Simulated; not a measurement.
# SrGe2N2 (model structure): what the settings do to the optical spectrum, part 2 of 2

How far do the settings move the optical read-outs of SrGe2N2 (model structure)? The cell was made here by substitution or stacking, whether or not such a phase is known.

DFT, PBE, plane-wave PAW, default files, scalar-relativistic, independent-particle optical response without local fields.

So far. Step 4 (Spin-orbit coupling): The static polarisability stays at 6.02 Å, the least direct gap stays at 1.95 eV, the onset stays at 2.52 eV and the strongest peak stays at 4.96 eV, at 10 times the base run's time. Step 5 (Coarser mesh, 6×6×1): The static polarisability stays at 6.02 Å, the least direct gap goes from 1.95 to 1.93 eV, the onset stays at 2.52 eV and the strongest peak stays at 4.96 eV, in 39 % of the base run's time.

## 7. Open boundary along the normal

A sheet's results per area should not hang on the cell's height; this step tests that.

Input file input.yaml:

```yaml
crystal:
  lattice:
    - [3.2843628751, 5.7e-09, 0.0]
    - [-1.6421814425, 2.8443416822, 0.0]
    - [0.0, 0.0, 20.66]
  atoms:
    - { symbol: Sr, position: [0.6666666667, 0.3333333333, 0.5] }
    - { symbol: Ge, position: [0.0, 0.0, 0.363083812] }
    - { symbol: Ge, position: [0.3333333333, 0.6666666667, 0.636916188] }
    - { symbol: "N", position: [0.0, 0.0, 0.584407828] }
    - { symbol: "N", position: [0.3333333333, 0.6666666667, 0.415592172] }
  periodic: [true, true, false]
kpoints:
  mp_grid: { grid: [9, 9, 1] }
scf:
  occupations: { method: fixed }
hamiltonian:
  xc: pbe
  pseudopotentials: { kind: paw }
output:
  optics:
    e_range: [0, 15]
    de: 0.05
    sigma: 0.15
    nscf_kmesh: { grid: [15, 15, 1] }
    bands: { spectra_wanted_up_to: 15 }
```

Run with:

```console
dft run input.yaml --threads 4 --pin off --max-ram 8192MiB --backend cpu --events-out ev --progress --plain --runs-dir out
```

Numbers of over 12 decimals in the logs are rounded to 6 here.

Output:

```text
[...]
Crystal: 5 atoms, lattice volume = 328.037 Å³
Basis set: ecut = 420 eV, 6537 PW (Γ)
Bands: 29, of which v1, the nominal top of the filled ones, is band 24 counted from 1 (23 counted from 0)
[...]
k-points: 12 of 81
[...]
SCF 1 converged in 11 iterations: F = -12902.518859 eV  dr2 = 3.39e-12
[...]
SCF converged after 11 iterations
Free energy (F): -12902.518859 eV
[...]
Fermi energy:    -5.614335 eV
[...]
(head of the table of spectra)
# eps_inf(xx yy zz) = 3.154595 3.154595 2.560811
# eps_inf_bands = all
# eps_inf_summed_bands(xx yy zz) = 3.136923 3.136923 2.542815
# eps_inf_completed(xx yy zz) = 3.154595 3.154595 2.560811
# k_sum = mesh_cells
# eps2_relative_error = 0.0009
# eps_inf_relative_error = 0.0040
# f_sum_n_eff(xx yy zz) = 24.156818 24.156818 24.060650 of n_electrons = 48.000000
# f_sum_n_eff_momentum_only(xx yy zz) = 25.349520 25.349520 25.195666
# n_bands = 88
# n_bands_set_by = photon_energy
# valid_up_to_ev = 22.457640
# evaluated_top_ev = 59.700000
# all_electron_strengths = true
# band_completion = completed
# lanczos_steps = 6
# wanted_up_to_ev = 15.000000
# change_inside_cells = 0.0003 (estimated)
```

Wall time 41 s (4 threads of Arm Neoverse V2, shared host); peak memory 1.3 GiB; 2.6 min of CPU time.

Numbers from this step:

```
static polarisability along x                       : 6.021 Å
least direct gap on the mesh                        : 1.952 eV
bands summed                                        : 88
spectra valid up to                                 : 22.46 eV
program's estimate of the k-sum error in Im epsilon : 0.09 %
electrons in the f-sum                              : 24.16
```

The absorbance of the free sheet has structure finer than the step of the table below, so its rows give means over 1 eV, whole bins alone (the curve runs from 0 to 15 eV). Peaks (eV: height): base run 3.9: 22.3, 5.0: 26.1, 5.8: 25.2, 6.6: 23.7; open boundary along the normal 3.9: 22.3, 5.0: 26.1, 5.8: 25.2, 6.6: 23.8.

The runs together. Absorbance of the free sheet against photon energy; means over each step:

```
photon energy (eV)  base run (%)  open boundary along the normal (%)
                 1             0                                   0
                 2         0.137                               0.137
                 3          9.57                                9.57
                 4          20.0                                20.0
                 5          22.0                                22.0
                 6          20.6                                20.6
                 7          16.9                                16.9
                 8          11.9                                11.9
                 9          8.88                                8.91
                10          8.45                                8.44
                11          4.53                                4.53
                12          4.91                                4.83
                13          5.03                                5.09
                14          4.36                                4.34
```

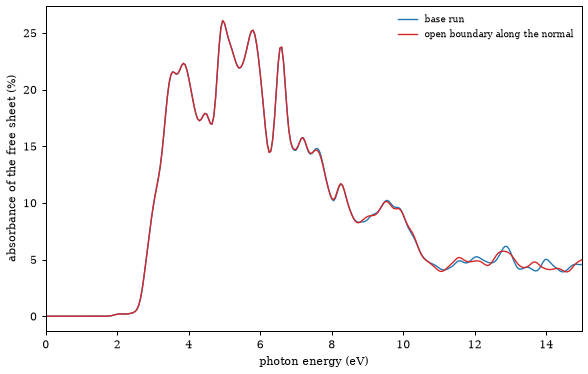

Absorbance of the free sheet against photon energy.

The static polarisability stays at 6.02 Å, the least direct gap stays at 1.95 eV, the onset stays at 2.52 eV and the strongest peak stays at 4.96 eV, at 1.8 times the base run's time.

## 8. Sum at the mesh points, 13×13×1

How good is the plain sum over mesh points?

input.yaml: that of step 7 with these lines changed.

```diff
@@ -11,3 +11,2 @@
     - { symbol: "N", position: [0.3333333333, 0.6666666667, 0.415592172] }
-  periodic: [true, true, false]
 kpoints:
@@ -24,3 +23,4 @@
     sigma: 0.15
-    nscf_kmesh: { grid: [15, 15, 1] }
+    nscf_kmesh: { grid: [13, 13, 1] }
+    kdotp_interpolation: "off"
     bands: { spectra_wanted_up_to: 15 }
```

Output:

```text
[...]
Crystal: 5 atoms, lattice volume = 193.003 Å³
Basis set: ecut = 420 eV, 3837 PW (Γ)
Bands: 29, of which v1, the nominal top of the filled ones, is band 24 counted from 1 (23 counted from 0)
[...]
k-points: 12 of 81
[...]
SCF 1 converged in 11 iterations: F = -12902.518761 eV  dr2 = 2.10e-12
[...]
SCF converged after 11 iterations
Free energy (F): -12902.518761 eV
[...]
Fermi energy:    0.685026 eV
[...]
(head of the table of spectra)
# eps_inf(xx yy zz) = 4.663569 4.663569 3.652890
# eps_inf_bands = all
# eps_inf_summed_bands(xx yy zz) = 4.631875 4.631875 3.620740
# eps_inf_completed(xx yy zz) = 4.663569 4.663569 3.652890
# k_sum = mesh_points (output.optics.kdotp_interpolation: off)
# eps_inf_relative_error = 0.0002
# f_sum_n_eff(xx yy zz) = 23.945476 23.945476 23.864399 of n_electrons = 48.000000
# f_sum_n_eff_momentum_only(xx yy zz) = 25.193732 25.193732 25.054609
# n_bands = 72
# n_bands_set_by = photon_energy
# valid_up_to_ev = 21.653963
# evaluated_top_ev = 58.600000
# all_electron_strengths = true
# band_completion = completed
# lanczos_steps = 8
# wanted_up_to_ev = 15.000000
```

It took 9.2 s on 4 threads; peak memory 0.65 GiB.

Numbers from this step:

| Quantity | Value |
| --- | --- |
| static polarisability along x | 6.023 Å |
| bands summed | 72 |
| spectra valid up to | 21.65 eV |
| electrons in the f-sum | 23.95 |

The sum runs over mesh points 0.17 Å⁻¹ apart with no interpolation, so peaks are partly noise of the mesh and static values carry its error.

The absorbance of the free sheet has structure finer than the step of the table below, so its rows give means over 1 eV, whole bins alone (the curve runs from 0 to 15 eV). Peaks (eV: height): base run 3.9: 22.3, 5.0: 26.1, 5.8: 25.2, 6.6: 23.7; sum at the mesh points, 13×13×1 3.6: 23.9, 5.0: 28.5, 5.8: 26.1, 6.5: 23.0.

The runs together. Absorbance of the free sheet against photon energy; means over each step:

```
photon energy (eV)  base run (%)  sum at the mesh points, 13×13×1 (%)
                 1             0                                    0
                 2         0.137                                0.152
                 3          9.57                                 9.39
                 4          20.0                                 20.1
                 5          22.0                                 21.6
                 6          20.6                                 20.9
                 7          16.9                                 16.9
                 8          11.9                                 11.7
                 9          8.88                                 9.02
                10          8.45                                 8.55
                11          4.53                                 4.46
                12          4.91                                 4.97
                13          5.03                                 5.03
                14          4.36                                 4.36
```

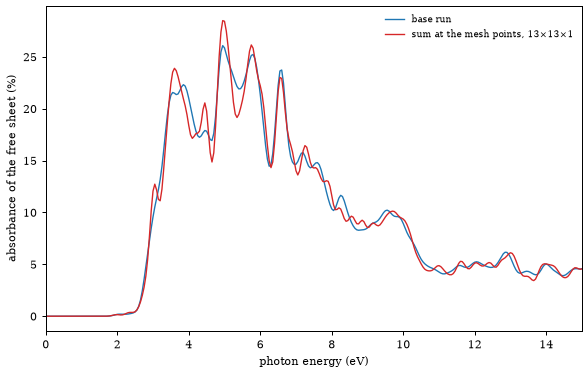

Absorbance of the free sheet against photon energy.

The static polarisability stays at 6.02 Å and the least direct gap stays at 1.95 eV, in 40 % of the base run's time.

## 9. Cost and result

Missteps, static runs and runs along another axis are left out of this table.

Times are for 4 threads of Arm Neoverse V2, shared host. The series side by side:

```
no.                                                run  least direct gap on the mesh (eV)  static polarisability along x (Å)     time  memory (GiB)
  1                                           spectrum                              1.952                              6.021     23 s           1.2
  2                                spin-orbit coupling                              1.949                              6.023  3.9 min           2.2
  3                                coarser mesh, 6×6×1                              1.934                              6.019    8.8 s          0.82
  4                     open boundary along the normal                              1.952                              6.021     41 s           1.3
  5  sum at the mesh points, 13×13×1 (k not converged)                              1.952                              6.023    9.2 s          0.65
```

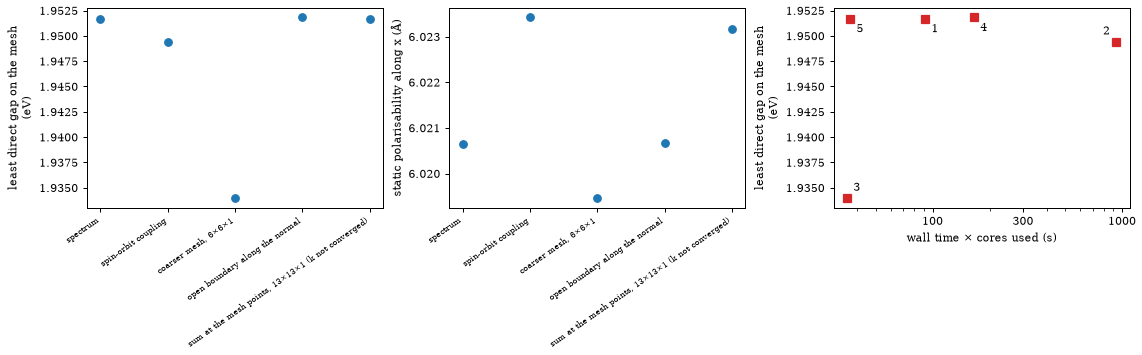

The series as plots; the last panel sets the first result against cost, with the runs numbered as in the table.

## 10. What came out

```yaml
static_polarisability_along_x: 6.02 Å
onset_0p5_absorbance_or_the_direct_gap_if_higher: 2.52 eV
strongest_absorbance_peak: 4.96 eV
peak_absorbance: 26.1 %
```

In words: The static polarisability changes by under 1 % in “spin-orbit coupling”, “sum at the mesh points, 13×13×1”, “coarser mesh, 6×6×1” and “open boundary along the normal”. The absorbance passes 0.5 % only at 2.52 eV, 0.57 eV above the least direct gap: the lowest transitions are weak or forbidden for this polarisation, or few states take part. Excitons and phonon-assisted transitions are missing, and so are local fields; PBE gaps are as a rule too small, which pulls the onset down and the polarisability up. In the base run ε includes the program's bounded estimate of what the bands above those summed add. In the base run the cell is 20.7 Å high, and the in-plane polarisability is (ε − 1) times that height over 4π; a run in another cell uses its own height.

[Logs are printed without paths, hosts, clocks, repeated set-up lines and the standing remarks that a program may print on its own settings, such as how far it seeks lower states.]

[Hosts, paths, dates, database ids (printed as entryN), source tags and the programs' standing remarks are cut or masked in the printed files.]
